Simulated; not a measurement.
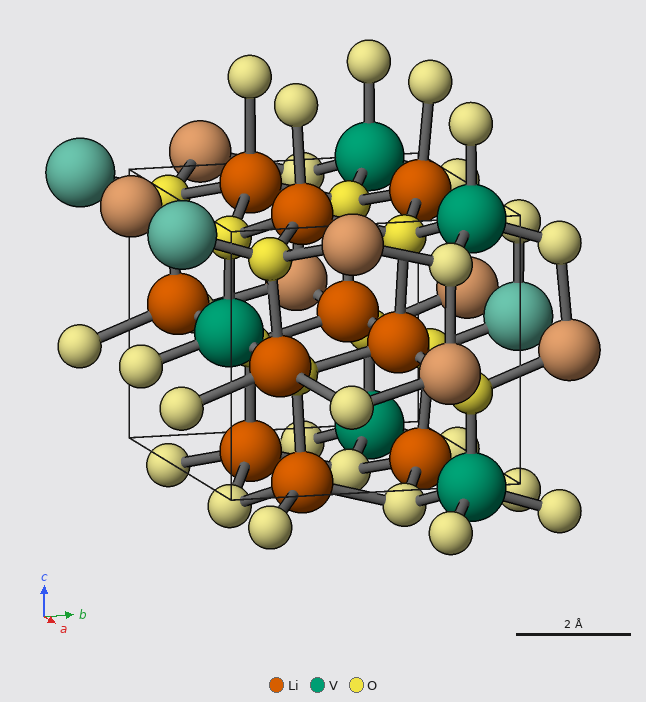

Fig. 1: The structure as given in the input (ball-and-stick view of the cell of the calculation, seen slightly off an axis; neighbours outside the cell are drawn fainter). An atom can appear more than once, as a periodic image. Near neighbours in the periodic cell (some may lie outside the picture): Li has 4 O at 1.90 to 1.94 Å; V has 4 O at 1.70 to 1.71 Å; O has 3 Li at 1.90 to 1.94 Å and 1 V at 1.70 to 1.71 Å.

# Run report: Li3VO4, band-structure calculation

- system: Li3VO4 (16 atoms in the cell)
- method: DFT LDA, scalar-relativistic, plane waves, PAW, no spin polarisation

The structure derives from an entry of the Crystallography Open Database.

What the program printed
```
scf.n_extra_bands = 40 over 46 filled bands (N_el = 92.0): the run solves 86 bands
Engine: dft, x86_64-unknown-linux-gnu
Pseudopotentials: kind: paw
Pseudopotential: Li, paw, valence charge 3, recommended cutoff 420 eV (normal), Li.paw
Pseudopotential: V, paw, valence charge 13, recommended cutoff 420 eV (normal), V.paw
Pseudopotential: O, paw, valence charge 6, recommended cutoff 420 eV (normal), O.paw
Functional definition: SPW92
  exchange = slater_x
  correlation = pw_c
Crystal: 16 atoms, lattice volume = 158.743 Å³
Basis set: ecut = 420 eV, 3069 PW (Γ)
Bands: 86, of which v1, the nominal top of the filled ones, is band 46 counted from 1 (45 counted from 0)
Symmetry: 4 space group operations
Space group: Pmn21 (ITA 31), of the structure as read, at distance tolerance 5.4e-5 Å
k-points: 36 of 96 (time reversal used)
Non-local potential: Li, projectors of the file, l = 0: 3, l = 1: 2, l = 2: 1
Non-local potential: V, projectors of the file, l = 0: 3, l = 1: 2, l = 2: 3, l = 3: 1
Non-local potential: O, projectors of the file, l = 0: 2, l = 1: 2, l = 2: 1
PAW form: soft (Blöchl's): semilocal exchange-correlation on the pseudo side does not see the compensation charge
PAW frozen core: V, regenerated for the run's functional, and the local potential with it (the file was generated under x = pbe(κ = 0.804, μ = 0.2195149727645171), c = pbe(β = 0.06672455060314922))
PAW frozen core: O, regenerated for the run's functional, and the local potential with it (the file was generated under x = pbe(κ = 0.804, μ = 0.2195149727645171), c = pbe(β = 0.06672455060314922))
PAW one-centre angular grid: Li, 110 points (default); XC on 64 Gauss nodes
PAW one-centre angular grid: V, 590 points (default); XC on 64 Gauss nodes
PAW one-centre angular grid: O, 110 points (default); XC on 64 Gauss nodes
Initial density: superposition of atomic densities (neutral atoms: chi_scale 0, normalization atom), corrected by the library's trained network
Initial wavefunctions: pseudopotential atomic-orbital guess
Functional: x = slater, c = lda
SCF iter   1: F=—  HF=-11391.602479 eV  |F-HF|=—  |Δ(HF+E_count)|=         —  Δρ=1.62e-2  dr2=3.70e-1  ethr=1.77e-3  ⟨swp⟩=6.0  Hψ=13125  notcnv=0  defer=377
preconditioner: auto → Resta (q_TF=auto, 2.491 Å⁻¹)  ε∞=2.9  [insulator: Δε(μ)=3.988 eV  Ē_g=17.252 eV  σ=0.020 eV  W_gap=1.00  n_scr=38 (ndim 8)  ℏωp=23.6 eV  f_vac=0.034  D(μ)=0.00/eV (n_scr^D=0)  ε∞_Penn≈2.9]
SCF iter   2: F=—  HF=-11391.529669 eV  |F-HF|=—  |Δ(HF+E_count)|=   7.28e-2  Δρ=1.31e-2  dr2=2.82e-1  ethr=4.02e-4  ⟨swp⟩=2.9  Hψ=4874  notcnv=0  defer=1296
SCF iter   3: F=—  HF=-11391.494825 eV  |F-HF|=—  |Δ(HF+E_count)|=   3.48e-2  Δρ=5.63e-3  dr2=5.77e-2  ethr=3.07e-4  ⟨swp⟩=2.0  Hψ=2808  notcnv=0  defer=1296
SCF iter   4: F=—  HF=-11391.485062 eV  |F-HF|=—  |Δ(HF+E_count)|=   9.76e-3  Δρ=2.09e-3  dr2=7.36e-3  ethr=6.27e-5  ⟨swp⟩=2.0  Hψ=2802  notcnv=0  defer=1296
SCF iter   5: F=—  HF=-11391.483329 eV  |F-HF|=—  |Δ(HF+E_count)|=   1.73e-3  Δρ=5.86e-4  dr2=5.47e-4  ethr=8.00e-6  ⟨swp⟩=2.0  Hψ=2798  notcnv=0  defer=1296
SCF iter   6: F=—  HF=-11391.483245 eV  |F-HF|=—  |Δ(HF+E_count)|=   8.46e-5  Δρ=2.05e-4  dr2=5.95e-5  ethr=5.95e-7  ⟨swp⟩=2.0  Hψ=2839  notcnv=0  defer=1296
SCF iter   7: F=—  HF=-11391.483234 eV  |F-HF|=—  |Δ(HF+E_count)|=   1.06e-5  Δρ=3.02e-5  dr2=1.02e-6  ethr=6.47e-8  ⟨swp⟩=1.4  Hψ=2833  notcnv=0  defer=1296
SCF iter   8: F=—  HF=-11391.483235 eV  |F-HF|=—  |Δ(HF+E_count)|=   7.01e-7  Δρ=9.83e-6  dr2=1.26e-7  ethr=1.11e-9  ⟨swp⟩=2.0  Hψ=2495  notcnv=0  defer=1296
SCF iter   9: F=-11391.483235 eV  HF=-11391.483235 eV  |F-HF|=8.14e-8  |Δ(HF+E_count)|=   9.25e-8  Δρ=7.56e-6  dr2=9.08e-8  ethr=1.09e-10  ⟨swp⟩=12.4  Hψ=20002  notcnv=0
SCF 1 converged in 9 iterations: F = -11391.483235 eV  dr2 = 9.08e-8
  greatest PAW one-centre occupation: 1.000 electrons in one spin orbital (limit 2), on the Li atom at site 4 (counted from 0), in its partial waves of l = 0
NSCF: frozen V_eff on 124 k-points
NSCF: frozen V_eff on 80 k-points
SCF converged after 9 iterations
Free energy (F): -11391.483235 eV
Harris-Foulkes:  -11391.483235 eV  (|F-HF|=8.14e-8)
Internal energy: -11391.483235 eV  (E = F + TS)
E sigma→0 (E₀):  -11391.483235 eV
Fermi energy:    5.345942 eV
--- Per-component energies (eV) ---
  E_band       = -1201.346862
  E_kinetic    = 2209.857742
  E_local      = -7072.981928  (includes V_loc(G=0)·N_el)
  E_nonlocal   = 111.081456
  E_hartree    = 2733.832336
  E_xc         = -906.261280
  E_vxc        = -1163.800816  (∫ρ·V_xc dr)
  E_paw        = -3407.243640  (= ΣΔE_a)
  E_vpaw       = -753.196943  (= ΣTr[D̂ρ^β])
  E_aug_tail   = 0.020414  (compensation charges beyond the density's cutoff)
  E_ewald      = -5061.256007
  E_core_change = 1.467671  (= ΣΔE_core)
  E_smearing   = -0.000000  (= −TS)
  E_closure    = -0.000000  (closes the sum)
  Σ components = -11391.483235   (vs F -11391.483235, Δ=0.00e0)
--- Forces (eV/Å), atoms counted from 1 ---
  atom   1  Li     0.00000000     0.00001489    -0.00027322
  atom   2  Li     0.00000000    -0.00001489    -0.00027322
  atom   3  Li     0.00009190     0.00047967    -0.00001080
  atom   4  Li    -0.00009190    -0.00047967    -0.00001080
  atom   5  Li    -0.00009190     0.00047967    -0.00001080
  atom   6  Li     0.00009190    -0.00047967    -0.00001080
  atom   7  V      0.00000000    -0.00104436    -0.00048186
  atom   8  V      0.00000000     0.00104436    -0.00048186
  atom   9  O      0.00000000    -0.00081966     0.00060386
  atom  10  O      0.00000000     0.00081966     0.00060386
  atom  11  O     -0.00074358     0.00053567     0.00008197
  atom  12  O      0.00074358    -0.00053567     0.00008197
  atom  13  O      0.00074358     0.00053567     0.00008197
  atom  14  O     -0.00074358    -0.00053567     0.00008197
  atom  15  O      0.00000000    -0.00071938     0.00002077
  atom  16  O      0.00000000     0.00071938     0.00002077
  max |Σ_I F_I| component: 2.38e-5 eV/Å
--- Stress (GPa, compression-positive) ---
       -0.025489       0.000000       0.000000
        0.000000      -0.024243       0.000000
        0.000000       0.000000      -0.033792
  P = ⅓ Tr σ = -0.0278 GPa (-0.278 kbar)
--- Band table (eV; the first three rows and the last of 36) ---
  k-point 0: bands = ["-59.1318", "-59.1317", "-37.3908", "-37.3877", "-37.2900", "-37.2825", "-37.2789", "-37.2686", "-33.4573", "-33.4559", "-33.4471", "-33.4465", "-33.4425", "-33.4408", "-12.6249", "-12.2177", "-11.8931", "-11.8928", "-11.8683", "-11.8095", "-11.7553", "-11.7407", "0.0532", "0.1539", "0.1568", "0.3098", "0.4362", "0.8641", "0.9911", "0.9987", "1.0029", "1.0665", "1.2314", "1.5616", "1.7103", "1.7372", "1.8063", "2.0190", "2.1838", "2.3268", "2.5321", "2.7574", "2.8025", "2.8894", "3.0103", "3.1343", "7.5103", "7.5150", "7.5842", "7.6646", "8.3814", "8.8510", "8.9138", "9.0762", "9.1278", "9.2981", "9.8806", "13.0553", "13.4547", "14.0424", "14.1972", "14.5291", "15.1914", "15.2120", "16.2685", "16.4580", "16.6957", "16.8439", "17.2167", "17.3221", "18.4578", "18.5402", "18.5970", "19.0052", "19.6287", "19.7494", "20.4671", "20.6300", "20.8449", "20.8745", "20.9398", "21.3374", "22.1362", "22.1659", "22.3847", "23.0186"]
  k-point 1: bands = ["-59.1318", "-59.1317", "-37.3903", "-37.3876", "-37.2895", "-37.2816", "-37.2800", "-37.2695", "-33.4573", "-33.4561", "-33.4471", "-33.4466", "-33.4424", "-33.4409", "-12.5829", "-12.2050", "-11.9125", "-11.8856", "-11.8676", "-11.8199", "-11.7664", "-11.7518", "0.0344", "0.0971", "0.1405", "0.2472", "0.3969", "0.7932", "0.9036", "0.9426", "1.0189", "1.0839", "1.2444", "1.2905", "1.7207", "1.7703", "1.7926", "2.1881", "2.3053", "2.4762", "2.5518", "2.8445", "2.8527", "2.9408", "2.9560", "3.1991", "7.5072", "7.5082", "7.5708", "7.6420", "8.6279", "8.8559", "8.9426", "9.0718", "9.1029", "9.2730", "10.2269", "12.9689", "13.2644", "13.5560", "14.1335", "14.5665", "14.8432", "14.9618", "16.3521", "16.5373", "16.5679", "16.8903", "17.1644", "17.5801", "18.2386", "18.7179", "18.8985", "19.1897", "19.7483", "19.7770", "20.4053", "20.4318", "20.7756", "20.9925", "21.2223", "21.2973", "21.7737", "21.9840", "22.2437", "22.9923"]
  k-point 2: bands = ["-59.1318", "-59.1317", "-37.3893", "-37.3877", "-37.2881", "-37.2826", "-37.2789", "-37.2720", "-33.4574", "-33.4567", "-33.4470", "-33.4467", "-33.4422", "-33.4413", "-12.4701", "-12.2170", "-11.9414", "-11.8640", "-11.8532", "-11.8485", "-11.7953", "-11.7807", "0.0089", "0.0105", "0.1236", "0.1248", "0.2746", "0.3767", "0.8171", "0.8745", "1.0766", "1.1118", "1.2071", "1.2418", "1.8613", "1.8646", "1.9274", "2.1844", "2.3026", "2.6426", "2.6947", "2.8646", "2.9692", "3.0349", "3.0536", "3.2729", "7.4911", "7.5088", "7.5323", "7.5855", "8.8392", "8.9160", "9.0790", "9.1707", "9.2062", "9.2526", "10.9932", "12.6416", "12.8775", "12.9446", "14.0531", "14.3729", "14.5039", "14.5128", "16.1924", "16.3149", "16.5249", "16.7810", "16.9653", "17.5473", "18.3844", "19.2491", "19.5799", "19.8603", "19.8605", "19.9452", "20.2329", "20.3094", "20.4971", "20.8793", "21.2413", "21.4692", "21.6745", "21.8244", "22.5787", "22.9232"]
  k-point 35: bands = ["-59.1317", "-59.1317", "-37.3878", "-37.3878", "-37.2812", "-37.2812", "-37.2805", "-37.2805", "-33.4572", "-33.4572", "-33.4467", "-33.4467", "-33.4416", "-33.4416", "-12.2502", "-12.2502", "-11.9305", "-11.9305", "-11.8608", "-11.8608", "-11.8431", "-11.8431", "-0.0437", "-0.0437", "0.0074", "0.0074", "0.1459", "0.1459", "0.7494", "0.7494", "0.9895", "0.9895", "1.4999", "1.4999", "1.8466", "1.8466", "2.2571", "2.2571", "2.6331", "2.6331", "2.8739", "2.8739", "3.0769", "3.0769", "3.1269", "3.1269", "7.4242", "7.4242", "7.5611", "7.5611", "8.6391", "8.6391", "9.0304", "9.0304", "9.5435", "9.5435", "12.2765", "12.2765", "12.8931", "12.8931", "13.3588", "13.3588", "14.0308", "14.0308", "16.3141", "16.3141", "16.8907", "16.8907", "17.3361", "17.3361", "18.6929", "18.6929", "19.7324", "19.7324", "20.2245", "20.2245", "20.3759", "20.3759", "20.9856", "20.9856", "21.2223", "21.2223", "22.0004", "22.0004", "22.8657", "22.8657"]
--- Löwdin populations: 16 sites ---
  site symbol       q [e]
     0     Li      2.2645
     1     Li      2.2645
     2     Li      2.2656
     3     Li      2.2656
     4     Li      2.2656
     5     Li      2.2656
     6      V     11.7037
     7      V     11.7037
     8      O      6.7993
     9      O      6.7993
    10      O      6.8057
    11      O      6.8057
    12      O      6.8057
    13      O      6.8057
    14      O      6.8024
    15      O      6.8024
  spilling = 0.006254 (of n_electrons = 92.000000)
```

File populations.tsv
```
# site	symbol	l	j	q
# orbitals = lowdin
# n_electrons = 92.000000
# spilling = 0.006254
0	Li	0_1S	-	1.957007
0	Li	0_2S	-	0.307488
1	Li	0_1S	-	1.957007
1	Li	0_2S	-	0.307488
2	Li	0_1S	-	1.956658
2	Li	0_2S	-	0.308907
3	Li	0_1S	-	1.956658
3	Li	0_2S	-	0.308907
4	Li	0_1S	-	1.956658
4	Li	0_2S	-	0.308907
5	Li	0_1S	-	1.956658
5	Li	0_2S	-	0.308907
6	V	0_3S	-	1.977765
6	V	0_4S	-	0.345814
6	V	1_3P	-	5.965811
6	V	2_3D	-	3.414264
7	V	0_3S	-	1.977765
7	V	0_4S	-	0.345814
7	V	1_3P	-	5.965811
7	V	2_3D	-	3.414264
8	O	0_2S	-	1.782710
8	O	1_2P	-	5.016562
9	O	0_2S	-	1.782710
9	O	1_2P	-	5.016562
10	O	0_2S	-	1.780307
10	O	1_2P	-	5.025370
11	O	0_2S	-	1.780307
11	O	1_2P	-	5.025370
12	O	0_2S	-	1.780307
12	O	1_2P	-	5.025370
13	O	0_2S	-	1.780307
13	O	1_2P	-	5.025370
14	O	0_2S	-	1.780677
14	O	1_2P	-	5.021755
15	O	0_2S	-	1.780677
15	O	1_2P	-	5.021755
```

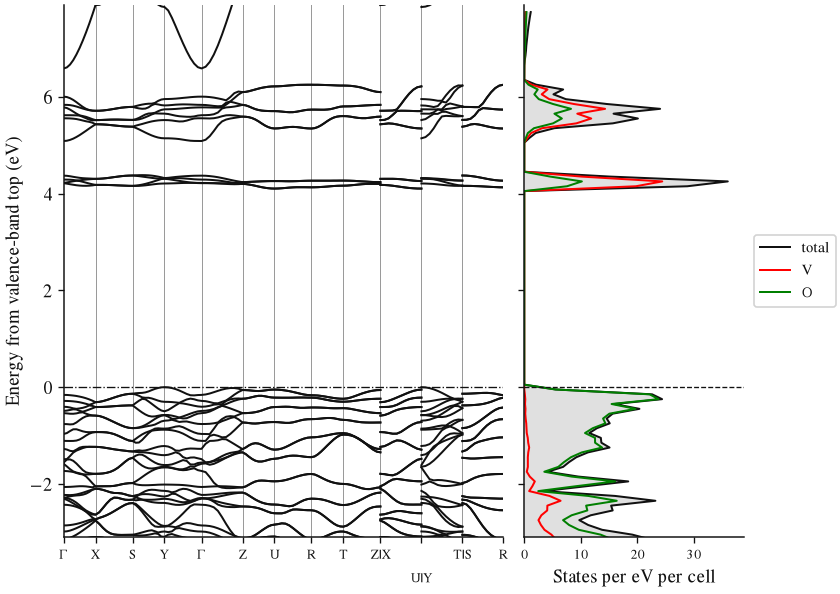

Fig. 2: Band structure along Γ–X–S–Y–Γ–Z–U–R–T–Z|X–U|Y–T|S–R and density of states (projected on Löwdin-orthogonalised atomic shells), with energies from the valence-band top. There is a gap of 4.10 eV on this path.

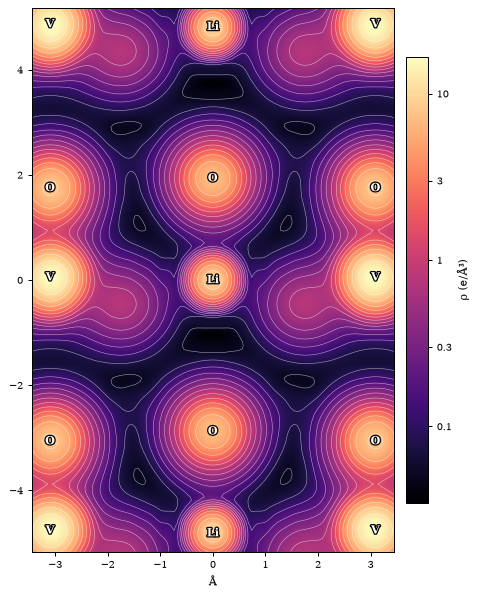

Fig. 3: Valence electron density on the (010) plane of the conventional cell. The section cuts through Li, V and O sites. V–O (1.70 Å): ρ at the midpoint is about 1.4 e/Å³. Away from the nuclei the density in this plane falls to 0.03 e/Å³ at its lowest. The fields are those of the smooth PAW valence density.

The run was set up as follows.

Input
```yaml
crystal:
  lattice:
    - [6.1879577307, 0.0, 0.0]
    - [0.0, 5.3283313373, 0.0]
    - [0.0, 0.0, 4.8145631543]
  atoms:
    - { symbol: Li, position: [0.5, 0.8305687378, 0.9887087205] }
    - { symbol: Li, position: [0.0, 0.1694312622, 0.4887087205] }
    - { symbol: Li, position: [0.2473763567, 0.3328817548, 0.9891535742] }
    - { symbol: Li, position: [0.2526236433, 0.6671182452, 0.4891535742] }
    - { symbol: Li, position: [0.7526236433, 0.3328817548, 0.9891535742] }
    - { symbol: Li, position: [0.7473763567, 0.6671182452, 0.4891535742] }
    - { symbol: V, position: [0.0, 0.8310987063, -0.0014771248] }
    - { symbol: V, position: [0.5, 0.1689012937, 0.4985228752] }
    - { symbol: O, position: [0.5, 0.1711834207, 0.8513021785] }
    - { symbol: O, position: [0.0, 0.8288165793, 0.3513021785] }
    - { symbol: O, position: [0.2270523676, 0.6792929542, 0.8886944058] }
    - { symbol: O, position: [0.2729476324, 0.3207070458, 0.3886944058] }
    - { symbol: O, position: [0.7729476324, 0.6792929542, 0.8886944058] }
    - { symbol: O, position: [0.7270523676, 0.3207070458, 0.3886944058] }
    - { symbol: O, position: [0.0, 0.1352827822, 0.8899702659] }
    - { symbol: O, position: [0.5, 0.8647172178, 0.3899702659] }
basis:
  ecutwfc: 420
kpoints:
  mp_grid: { grid: [4, 4, 6] }
  band_path:
    path:
      - [[0.0, 0.0, 0.0], [0.5, 0.0, 0.0], [0.5, 0.5, 0.0], [0.0, 0.5, 0.0], [0.0, 0.0, 0.0], [0.0, 0.0, 0.5], [0.5, 0.0, 0.5], [0.5, 0.5, 0.5], [0.0, 0.5, 0.5], [0.0, 0.0, 0.5]]
      - [[0.5, 0.0, 0.0], [0.5, 0.0, 0.5]]
      - [[0.0, 0.5, 0.0], [0.0, 0.5, 0.5]]
      - [[0.5, 0.5, 0.0], [0.5, 0.5, 0.5]]
    npoints: 10
hamiltonian:
  xc: lda
scf:
  occupations: { method: gaussian, width: 0.02 }
  n_extra_bands: 40
output:
  forces: true
  stress: true
  eigenvalues: true
  populations: true
  dos: { projected: true, de: 0.02, nscf_kmesh: { grid: [6, 6, 9] } }
  bader: false
  write_density: true
  write_potential: true
  elf: true
  volumetric_format: npy
```

Run as:
```bash
dft run input.yaml --threads 8 --pin off --max-ram 22528MiB --backend cpu --events-out ev --progress --plain --runs-dir out
```

Key numbers

| quantity | value |
| --- | --- |
| outcome | converged |
| space group (tolerance 0.01 Å) | Pmn2₁ (31) |
| electrons treated | 92 |
| free energy | −11391.4832 eV |
| Fermi energy | 5.346 eV |
| gap on the k-point mesh | 4.10 eV |
| gap on the band path | 4.10 eV |
| pressure | −0.03 GPa |
| largest force (length of the vector) | 0.001 eV/Å |
| hardware | 8 threads of Intel Xeon (Sapphire Rapids), 64 GiB of memory available, shared host |
| wall time | 23 s (CPU time 2.9 min) |
| peak memory | 1.7 GiB |
